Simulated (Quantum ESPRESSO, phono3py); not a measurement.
# MgO (Fm-3m): thermal conductivity from displaced supercells, part 10 of 10

Wanted: κ(T) of MgO with its sensitivity to mesh, solver and scattering.

Measurements to reproduce:
- thermal conductivity 60 W/m/K near room temperature (given in “Combining the AFLOW GIBBS and Elastic Libraries to efficiently and robustly screen thermo-mechanical properties of solids”, 2017, arXiv:1611.05714)
- thermal conductivity 60 W/m/K near room temperature (given in “Predicting the lattice thermal conductivity of solids by solving the Boltzmann transport equation: AFLOW - AAPL an automated, accurate and efficient framework”, 2017, arXiv:1611.05481)

Quantum ESPRESSO 7.5 and phono3py 4.10.0; DFT LDA, scalar-relativistic, plane waves, GBRV ultrasoft pseudopotentials (the session's first sound run).

So far, κ at 300 K (W/m/K): step 11 (relaxation-time solution, third order supercell 3×3×3, pair …) 61.1; step 22 (q-mesh of the transport sums 19×19×19, solver LBTE) 68.9; step 23 (solver RTA with coherences (SMM19)) 61.3; step 24 (delta function Gaussian, sigma 0.01 THz) 60.0; step 25 (delta function Gaussian, sigma 0.1 THz) 60.6.

The database entry behind the starting cell differs from later determinations by our own check (about 0.1 % long), so it need not match the best structure at ambient conditions.

## (26) Two-phonon phase space, third order supercell 3×3×3, pair cutoff 3.754 Å

Level of this step: DFT LDA, scalar-relativistic, plane waves, GBRV ultrasoft pseudopotentials; phono3py on Quantum ESPRESSO's forces (phono3py).

The two-phonon density of states counts the channels open to a mode, without matrix elements.

phono3py.yaml reads:

```yaml
phono3py:
  version: "4.10.0"
  frequency_unit_conversion_factor: 15.633302
  symmetry_tolerance: 1.00000e-05

physical_unit:
  atomic_mass: "AMU"
  length: "angstrom"
  force: "eV/angstrom"

space_group:
  type: "Fm-3m"
  number: 225
  Hall_symbol: "-F 4 2 3"

primitive_matrix:
- [  1.000000000000000,  0.000000000000000,  0.000000000000000 ]
- [  0.000000000000000,  1.000000000000000,  0.000000000000000 ]
- [  0.000000000000000,  0.000000000000000,  1.000000000000000 ]

supercell_matrix:
- [   3,   0,   0 ]
- [   0,   3,   0 ]
- [   0,   0,   3 ]

# [primitive_cell block left out]
unit_cell:
  lattice:
  - [     0.000000000000000,     2.081000000000000,     2.081000000000000 ] # a
  - [     2.081000000000000,     0.000000000000000,     2.081000000000000 ] # b
  - [     2.081000000000000,     2.081000000000000,     0.000000000000000 ] # c
  points:
  - symbol: Mg # 1
    coordinates: [  0.000000000000000,  0.000000000000000,  0.000000000000000 ]
    mass: 24.305000
    reduced_to: 1
  - symbol: O # 2
    coordinates: [  0.500000000000000,  0.500000000000000,  0.500000000000000 ]
    mass: 15.999400
    reduced_to: 2

# [supercell block left out]
phonon_supercell_matrix:
- [   3,   0,   0 ]
- [   0,   3,   0 ]
- [   0,   0,   3 ]

# [phonon_primitive_cell block left out]
# [phonon_supercell block left out]
nac:
  born_effective_charge:
  - # 1 (Mg)
    - [  1.971350000000000,  0.000000000000000,  0.000000000000000 ]
    - [  0.000000000000000,  1.971350000000000,  0.000000000000000 ]
    - [  0.000000000000000,  0.000000000000000,  1.971350000000000 ]
  - # 2 (O)
    - [ -1.971350000000000,  0.000000000000000,  0.000000000000000 ]
    - [  0.000000000000000, -1.971350000000000,  0.000000000000000 ]
    - [  0.000000000000000,  0.000000000000000, -1.971350000000000 ]
  dielectric_constant:
    - [  3.187400000000000,  0.000000000000000,  0.000000000000000 ]
    - [  0.000000000000000,  3.187400000000000,  0.000000000000000 ]
    - [  0.000000000000000,  0.000000000000000,  3.187400000000000 ]
  unit_conversion_factor: 14.399652
```

Launch:

```console
$ phono3py phono3py.yaml --mesh 29 29 29 --jdos --gp 0 --num-freq-points 80
```

Log:

```text
[banner, memory and clock lines left out]
Rust backend (phonors) using rayon (8 threads).
Running in phono3py.load mode.
Spglib version 2.8.0
----------------------------- General settings -----------------------------
Run mode: jdos
HDF5 data compression filter: gzip
Crystal structure was read from "phono3py.yaml".
Supercell (dim): [3 3 3]
Phonon supercell (dim-fc2): [3 3 3]
Primitive matrix:
  [1. 0. 0.]
  [0. 1. 0.]
  [0. 0. 1.]
Spacegroup: Fm-3m (225)
Use -v option to watch primitive cell, unit cell, and supercell structures.
NAC parameters were read from "phono3py.yaml".
fc3 was read from "fc3.hdf5".
fc2 was read from "fc2.hdf5".
----------------------------- Force constants ------------------------------
Max drift of fc3: 0.00000000 (zzz) 0.00000000 (zzz) 0.00000000 (zzz)
Max drift of fc2: 0.00000000 (xx) -0.00000000 (xx)
--------------------------- Calculation settings ---------------------------
Non-analytical term correction (NAC): True
NAC unit conversion factor:  14.39965
BZ integration: Tetrahedron-method
Cutoff frequency: 0.01
Number of frequency sampling points: 80
Mesh sampling: [ 29 29 29 ]
Generating grid system ... [ 29 29 29 ]
  PRB 50, 13035(R) (1994), PRB 55, 10355 (1997)
  G-cutoff distance: 1.58, Number of G-points: 307, Lambda: 0.29
--------------------------------- Joint DOS ---------------------------------
Running harmonic phonon calculations...
======================= Grid point 0 (1/1) =======================
q-point: ( 0.00  0.00  0.00)
Number of triplets: 680
Frequency
  -0.000
  -0.000
   0.000
  12.276
  12.276
  12.276
Tetrahedron method is used.
Calculations at 80 frequency points are divided into 8 batches.
1/8: [ 1  2  3  4  5  6  7  8  9 10]
2/8: [11 12 13 14 15 16 17 18 19 20]
3/8: [21 22 23 24 25 26 27 28 29 30]
4/8: [31 32 33 34 35 36 37 38 39 40]
5/8: [41 42 43 44 45 46 47 48 49 50]
6/8: [51 52 53 54 55 56 57 58 59 60]
7/8: [61 62 63 64 65 66 67 68 69 70]
8/8: [71 72 73 74 75 76 77 78 79 80]
JDOS is written into "jdos-m292929-g0.dat".
```

Wall time 2 s (8 threads of Arm Neoverse N1, shared host).

The joint density of states at Gamma has structure finer than the step of the table below, so its rows give means over 2.5 THz, whole bins alone (the curve runs from 0 to 43.1 THz). Peaks (THz: height): absorption class 1.09: 4.84, 3.82: 5.28; decay class 25.64: 4.80, 26.74: 4.68, 30.55: 2.01.

The joint density of states at Gamma by frequency; means over each step:

```csv
frequency (THz),absorption class (1/THz),decay class (1/THz)
2.5,3.94,0.00583
5.0,3.59,0.0236
7.5,1.58,0.0540
10.0,0.516,0.102
12.5,0.223,0.183
15.0,0.120,0.421
17.5,0.0533,1.14
20.0,0.0105,1.88
22.5,0,2.52
25.0,0,3.24
27.5,0,2.39
30.0,0,1.57
32.5,0,0.665
35.0,0,0.133
37.5,0,0.0689
40.0,0,0.0437
```

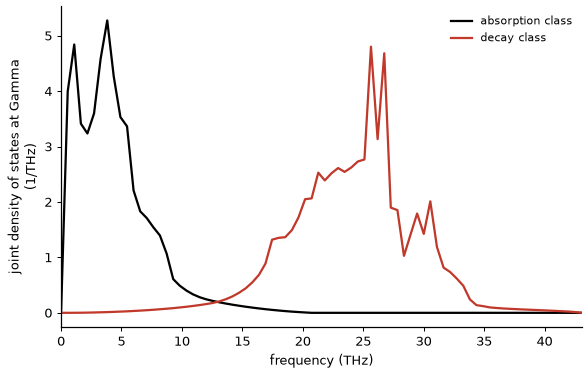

Joint density of states at Gamma, plotted against frequency.

## (27) Without the dipole term, third order supercell 3×3×3, pair cutoff 3.754 Å

Dropping the dipole term tests how much its part of the interpolation matters for κ.

phono3py.yaml is that of step 26.

Launch:

```console
$ phono3py phono3py.yaml --mesh 25 25 25 --br --isotope --nonac --ts 100 300 600
```

Log:

```text
Rust backend (phonors) using rayon (8 threads).
Running in phono3py.load mode.
Spglib version 2.8.0
----------------------------- General settings -----------------------------
Run mode: conductivity-RTA
HDF5 data compression filter: gzip
Crystal structure was read from "phono3py.yaml".
Supercell (dim): [3 3 3]
Phonon supercell (dim-fc2): [3 3 3]
Primitive matrix:
  [1. 0. 0.]
  [0. 1. 0.]
  [0. 0. 1.]
Spacegroup: Fm-3m (225)
Use -v option to watch primitive cell, unit cell, and supercell structures.
fc3 was read from "fc3.hdf5".
fc2 was read from "fc2.hdf5".
----------------------------- Force constants ------------------------------
Max drift of fc3: 0.00000000 (zzz) 0.00000000 (zzz) 0.00000000 (zzz)
Max drift of fc2: 0.00000000 (xx) -0.00000000 (xx)
--------------------------- Calculation settings ---------------------------
BZ integration: Tetrahedron-method
Temperature:  100.0  300.0  600.0
Cutoff frequency: 0.01
Mesh sampling: [ 25 25 25 ]
Generating grid system ... [ 25 25 25 ]
fc3-r2q-transformation over three atoms: True
--------------------------- Phonon calculations ----------------------------
Running harmonic phonon calculations...
-------------------- Lattice thermal conductivity (RTA) --------------------
Running heat capacity calculations...
Running velocity calculations...
Running isotope scattering calculations with tetrahedron method...
======================= Grid point 0 (1/455) =======================
q-point: ( 0.00  0.00  0.00)
Boundary mean free path (millimeter): 1000.000
Mass variance parameters: 7.40e-04 3.36e-05
Number of triplets: 455
Frequency     group velocity (x, y, z)     |gv|
  -0.000   (   0.000    0.000    0.000)    0.000
  -0.000   (   0.000    0.000    0.000)    0.000
  -0.000   (   0.000    0.000    0.000)    0.000
  12.276   (   0.000    0.000    0.000)    0.000
  12.276   (   0.000    0.000    0.000)    0.000
  12.276   (   0.000    0.000    0.000)    0.000
======================= Grid point 1 (2/455) =======================
q-point: ( 0.04  0.00  0.00)
Boundary mean free path (millimeter): 1000.000
Mass variance parameters: 7.40e-04 3.36e-05
Number of triplets: 1469
Frequency     group velocity (x, y, z)     |gv|
   1.036   ( -35.681   35.681   35.681)   61.802
   1.036   ( -35.681   35.681   35.681)   61.802
   1.463   ( -50.832   50.832   50.832)   88.044
  12.276   (   0.065   -0.065   -0.065)    0.112
  12.276   (   0.065   -0.065   -0.065)    0.112
  12.558   ( -19.146   19.146   19.146)   33.161
[452 grid points left out]
======================= Grid point 4107 (455/455) =======================
q-point: ( 0.72  0.48  0.24)
Boundary mean free path (millimeter): 1000.000
Mass variance parameters: 7.40e-04 3.36e-05
Number of triplets: 4069
Frequency     group velocity (x, y, z)     |gv|
  10.415   (  -0.000   -0.168   18.658)   18.658
  11.040   (   0.000   31.439    1.384)   31.470
  11.455   (   0.000  -24.703  -21.753)   32.916
  13.276   (   0.000   -1.048    5.842)    5.935
  14.955   (   0.000   25.943    1.908)   26.013
  15.255   (  -0.000  -27.488   -6.353)   28.213
=================== End of collection of collisions ===================
----------- Thermal conductivity (W/m-k) with tetrahedron method -----------
#  T(K)        xx         yy         zz         yz         xz         xy
  100.0     271.775    271.775    271.775      0.000     -0.000     -0.000
  300.0      72.509     72.509     72.509      0.000     -0.000     -0.000
  600.0      40.512     40.512     40.512      0.000     -0.000     -0.000

Thermal conductivity related properties were written into
"kappa-m252525.hdf5".
Summary of calculation was written in "phono3py.yaml".
```

Run time: 3.7 min. Hardware: 8 threads.

Numbers from this step:

* κ at 300 K: 72.51 W/m/K
* κ xx, yy, zz at 300 K: 72.51, 72.51, 72.51 W/m/K

W/m/K. Kappa, by row:

| T (K) | xx | yy | zz | yz | xz | xy |
| --- | --- | --- | --- | --- | --- | --- |
| 100 | 271.8 | 271.8 | 271.8 | 0 | 0 | 0 |
| 300 | 72.51 | 72.51 | 72.51 | 0 | 0 | 0 |
| 600 | 40.51 | 40.51 | 40.51 | 0 | 0 | 0 |

κ at 300 K goes from 61.1 to 72.5 W/(m K). Only the interpolation between the solved wavevectors changes, and the fewer these are, the more it matters.

## (28) A changed mass, third order supercell 3×3×3, pair cutoff 3.754 Å

Changing one mass at fixed force constants separates the effect of mass from that of bonding.

phono3py.yaml is that of step 27.

Launch:

```console
$ phono3py phono3py.yaml --mesh 25 25 25 --br --mass 24.305 19.999 --ts 100 300 600
```

Log:

```text
[banner, memory and clock lines left out]
Rust backend (phonors) using rayon (8 threads).
Running in phono3py.load mode.
Spglib version 2.8.0
----------------------------- General settings -----------------------------
Run mode: conductivity-RTA
HDF5 data compression filter: gzip
Crystal structure was read from "phono3py.yaml".
Supercell (dim): [3 3 3]
Phonon supercell (dim-fc2): [3 3 3]
Primitive matrix:
  [1. 0. 0.]
  [0. 1. 0.]
  [0. 0. 1.]
Spacegroup: Fm-3m (225)
Use -v option to watch primitive cell, unit cell, and supercell structures.
NAC parameters were read from "phono3py.yaml".
fc3 was read from "fc3.hdf5".
fc2 was read from "fc2.hdf5".
----------------------------- Force constants ------------------------------
Max drift of fc3: 0.00000000 (zzz) 0.00000000 (zzz) 0.00000000 (zzz)
Max drift of fc2: 0.00000000 (xx) -0.00000000 (xx)
--------------------------- Calculation settings ---------------------------
Non-analytical term correction (NAC): True
NAC unit conversion factor:  14.39965
BZ integration: Tetrahedron-method
Temperature:  100.0  300.0  600.0
Cutoff frequency: 0.01
Mesh sampling: [ 25 25 25 ]
Generating grid system ... [ 25 25 25 ]
fc3-r2q-transformation over three atoms: True
--------------------------- Phonon calculations ----------------------------
  PRB 50, 13035(R) (1994), PRB 55, 10355 (1997)
  G-cutoff distance: 1.58, Number of G-points: 307, Lambda: 0.29
Running harmonic phonon calculations...
-------------------- Lattice thermal conductivity (RTA) --------------------
Running heat capacity calculations...
Running velocity calculations...
======================= Grid point 0 (1/455) =======================
q-point: ( 0.00  0.00  0.00)
Boundary mean free path (millimeter): 1000.000
Number of triplets: 455
Frequency     group velocity (x, y, z)     |gv|
  -0.000   (   0.000    0.000    0.000)    0.000
   0.000   (   0.000    0.000    0.000)    0.000
   0.000   (   0.000    0.000    0.000)    0.000
  11.512   (   0.000    0.000    0.000)    0.000
  11.512   (   0.000    0.000    0.000)    0.000
  11.512   (   0.000    0.000    0.000)    0.000
======================= Grid point 1 (2/455) =======================
q-point: ( 0.04  0.00  0.00)
Boundary mean free path (millimeter): 1000.000
Number of triplets: 1469
Frequency     group velocity (x, y, z)     |gv|
   0.874   ( -30.282   30.282   30.282)   52.451
   0.874   ( -30.282   30.282   30.282)   52.451
   1.579   ( -54.620   54.620   54.620)   94.604
  11.500   (   0.866   -0.866   -0.866)    1.500
  11.500   (   0.866   -0.866   -0.866)    1.500
  20.105   (   1.713   -1.713   -1.713)    2.967
[452 grid points left out]
======================= Grid point 4107 (455/455) =======================
q-point: ( 0.72  0.48  0.24)
Boundary mean free path (millimeter): 1000.000
Number of triplets: 4069
Frequency     group velocity (x, y, z)     |gv|
  10.442   (   0.000    1.384   17.954)   18.007
  11.140   (  -0.000   25.847    1.594)   25.897
  11.453   (   0.000  -15.886  -11.275)   19.480
  11.948   (   0.000   -6.485   -4.371)    7.820
  13.652   (   0.000   16.096    1.986)   16.218
  13.832   (  -0.000  -16.738   -2.290)   16.894
=================== End of collection of collisions ===================
----------- Thermal conductivity (W/m-k) with tetrahedron method -----------
#  T(K)        xx         yy         zz         yz         xz         xy
  100.0     369.714    369.714    369.714      0.000     -0.000     -0.000
  300.0      93.059     93.059     93.059      0.000     -0.000     -0.000
  600.0      46.942     46.942     46.942      0.000     -0.000     -0.000

Thermal conductivity related properties were written into
"kappa-m252525.hdf5".
Summary of calculation was written in "phono3py.yaml".
```

Wall time 3.2 min (8 threads); 25 min of CPU time.

This step gave:

```
κ at 300 K            : 93.06 W/m/K
κ xx, yy, zz at 300 K : 93.06, 93.06, 93.06 W/m/K
```

W/m/K. Kappa, by row:

```csv
T (K),xx,yy,zz,yz,xz,xy
100,369.7,369.7,369.7,0,0,0
300,93.06,93.06,93.06,0,0,0
600,46.94,46.94,46.94,0,0,0
```

Without isotope scattering in either run, κ at 300 K goes from 72.8 to 93.1 W/(m K).

## (29) Mass disorder, third order supercell 3×3×3, pair cutoff 3.754 Å

A typed mass variance takes the place of the natural one on the sites of one element, as a model of more or less disorder.

phono3py.yaml is that of step 28.

Launch:

```console
$ phono3py phono3py.yaml --mesh 25 25 25 --br --isotope --mv 0.0007399 0.001 --ts 100 150 200 300 400 500 600 800
```

Log:

```text
[banner, memory and clock lines left out]
Rust backend (phonors) using rayon (8 threads).
Running in phono3py.load mode.
Spglib version 2.8.0
----------------------------- General settings -----------------------------
Run mode: conductivity-RTA
HDF5 data compression filter: gzip
Crystal structure was read from "phono3py.yaml".
Supercell (dim): [3 3 3]
Phonon supercell (dim-fc2): [3 3 3]
Primitive matrix:
  [1. 0. 0.]
  [0. 1. 0.]
  [0. 0. 1.]
Spacegroup: Fm-3m (225)
Use -v option to watch primitive cell, unit cell, and supercell structures.
NAC parameters were read from "phono3py.yaml".
fc3 was read from "fc3.hdf5".
fc2 was read from "fc2.hdf5".
----------------------------- Force constants ------------------------------
Max drift of fc3: 0.00000000 (zzz) 0.00000000 (zzz) 0.00000000 (zzz)
Max drift of fc2: 0.00000000 (xx) -0.00000000 (xx)
--------------------------- Calculation settings ---------------------------
Non-analytical term correction (NAC): True
NAC unit conversion factor:  14.39965
BZ integration: Tetrahedron-method
Temperature:  100.0  150.0  200.0  300.0  400.0 ... 800.0
Cutoff frequency: 0.01
Mesh sampling: [ 25 25 25 ]
Generating grid system ... [ 25 25 25 ]
fc3-r2q-transformation over three atoms: True
--------------------------- Phonon calculations ----------------------------
  PRB 50, 13035(R) (1994), PRB 55, 10355 (1997)
  G-cutoff distance: 1.58, Number of G-points: 307, Lambda: 0.29
Running harmonic phonon calculations...
-------------------- Lattice thermal conductivity (RTA) --------------------
Running heat capacity calculations...
Running velocity calculations...
Running isotope scattering calculations with tetrahedron method...
======================= Grid point 0 (1/455) =======================
q-point: ( 0.00  0.00  0.00)
Boundary mean free path (millimeter): 1000.000
Mass variance parameters: 7.40e-04 1.00e-03
Number of triplets: 455
Frequency     group velocity (x, y, z)     |gv|
  -0.000   (   0.000    0.000    0.000)    0.000
  -0.000   (   0.000    0.000    0.000)    0.000
   0.000   (   0.000    0.000    0.000)    0.000
  12.276   (   0.000    0.000    0.000)    0.000
  12.276   (   0.000    0.000    0.000)    0.000
  12.276   (   0.000    0.000    0.000)    0.000
======================= Grid point 1 (2/455) =======================
q-point: ( 0.04  0.00  0.00)
Boundary mean free path (millimeter): 1000.000
Mass variance parameters: 7.40e-04 1.00e-03
Number of triplets: 1469
Frequency     group velocity (x, y, z)     |gv|
   0.916   ( -31.732   31.732   31.732)   54.961
   0.916   ( -31.732   31.732   31.732)   54.961
   1.656   ( -57.285   57.285   57.285)   99.220
  12.265   (   0.768   -0.768   -0.768)    1.330
  12.265   (   0.768   -0.768   -0.768)    1.330
  21.437   (   1.988   -1.988   -1.988)    3.443
[452 grid points left out]
======================= Grid point 4107 (455/455) =======================
q-point: ( 0.72  0.48  0.24)
Boundary mean free path (millimeter): 1000.000
Mass variance parameters: 7.40e-04 1.00e-03
Number of triplets: 4069
Frequency     group velocity (x, y, z)     |gv|
  10.447   (  -0.000    0.882   17.671)   17.693
  11.200   (   0.000   24.054    1.295)   24.088
  11.527   (   0.000  -18.394  -19.108)   26.522
  13.309   (   0.000   -1.961    5.540)    5.877
  15.181   (   0.000   20.520    2.625)   20.687
  15.413   (  -0.000  -20.790   -3.802)   21.134
=================== End of collection of collisions ===================
----------- Thermal conductivity (W/m-k) with tetrahedron method -----------
#  T(K)        xx         yy         zz         yz         xz         xy
  100.0     259.788    259.788    259.788      0.000     -0.000     -0.000
  150.0     123.766    123.766    123.766      0.000     -0.000     -0.000
  200.0      85.927     85.927     85.927      0.000     -0.000     -0.000
  300.0      57.447     57.447     57.447      0.000     -0.000     -0.000
  400.0      44.393     44.393     44.393      0.000     -0.000     -0.000
  500.0      36.450     36.450     36.450      0.000     -0.000     -0.000
  600.0      31.003     31.003     31.003      0.000     -0.000     -0.000
  800.0      23.936     23.936     23.936      0.000     -0.000     -0.000

Thermal conductivity related properties were written into
"kappa-m252525.hdf5".
Summary of calculation was written in "phono3py.yaml".
```

Wall time 3.6 min (8 threads).

Numbers from this step:

| Item | Value |
| --- | --- |
| κ at 300 K | 57.45 W/m/K |
| κ xx, yy, zz at 300 K | 57.45, 57.45, 57.45 W/m/K |

W/m/K. Kappa, by row:

```
T (K)     xx     yy     zz  yz  xz  xy
  100  259.8  259.8  259.8   0   0   0
  150  123.8  123.8  123.8   0   0   0
  200  85.93  85.93  85.93   0   0   0
  300  57.45  57.45  57.45   0   0   0
  400  44.39  44.39  44.39   0   0   0
  500  36.45  36.45  36.45   0   0   0
  600     31     31     31   0   0   0
  800  23.94  23.94  23.94   0   0   0
```

κ at 300 K goes from 61.1 in the base run to 57.5 W/(m K).

## (30) A faulty attempt, third order supercell 3×3×3, pair cutoff 3.754 Å

This input was changed on purpose, to see how the program answers.

phono3py.yaml is that of step 29.

Launch:

```console
$ phono3py phono3py.yaml --mesh 9 9 --br --ts 300
```

Log:

```text
Rust backend (phonors) using rayon (8 threads).
Running in phono3py.load mode.
Spglib version 2.8.0
Mesh numbers are incorrectly set.
Please check the setting tags and options.
```

It took 0.62 s on 8 threads.

The run ended with an error.

The fault put into the input: two mesh numbers.

## (31) Summary of results

* κ at 300 K, RTA, natural isotopes, mesh 25×25×25: 61.1 W/m/K
* κ at 300 K, RTA, pure, mesh 25×25×25: 72.8 W/m/K
* κ at 300 K, LBTE, mesh 19×19×19: 68.9 W/m/K
* κ at 300 K, with coherences, mesh 25×25×25: 61.3 W/m/K
* κ at 300 K, no dipole term, mesh 25×25×25: 72.5 W/m/K

**Reading.** On these constants κ of MgO at 300 K is 61.1 W/(m K) in the base run, by relaxation time; smearing and coherences move that between 60.0 and 61.3. The full solution gives 68.9 W/(m K) (phono3py, mesh 19×19×19). The last step of the mesh series (23 to 29) moves κ at 300 K by -0.3 %, while the coarsest mesh gives 114 % of the densest value. Normal processes make 68 % of the three-phonon scattering at 300 K, weighting modes by their heat capacity. A boundary length of 1 µm leaves 88 % of κ at 300 K. A boundary length of 10 µm leaves 98 % of κ at 300 K. Scaling the mass of O by 1.25 at fixed force constants, a model exercise, multiplies the isotope-free κ by 1.28. A mass variance of 0.001 on the O sites, typed in place of the natural one, gives 94 % of the base value. A measured thermal conductivity near room temperature is 60 W/m/K (arXiv:1611.05714); the calculated 68.9 W/m/K differs by +15 %. The relaxed cell is 4 % smaller in volume than the database cell, which stiffens most phonons and usually raises κ; no run here tested that. Four-phonon, defect and boundary scattering, which are left out, would lower the calculated value; thermal expansion is left out too.

[Logs are printed without paths, hosts, clocks, repeated set-up lines and the standing remarks that a program may print on its own settings, such as how far it seeks lower states.]

[Hosts, paths, dates, database ids (printed as entryN), source tags and the programs' standing remarks are cut or masked in the printed files.]

[A step with changed settings may run another functional than the one named; its input shows which.]

[Of the runs on displaced cells, only some may be shown.]
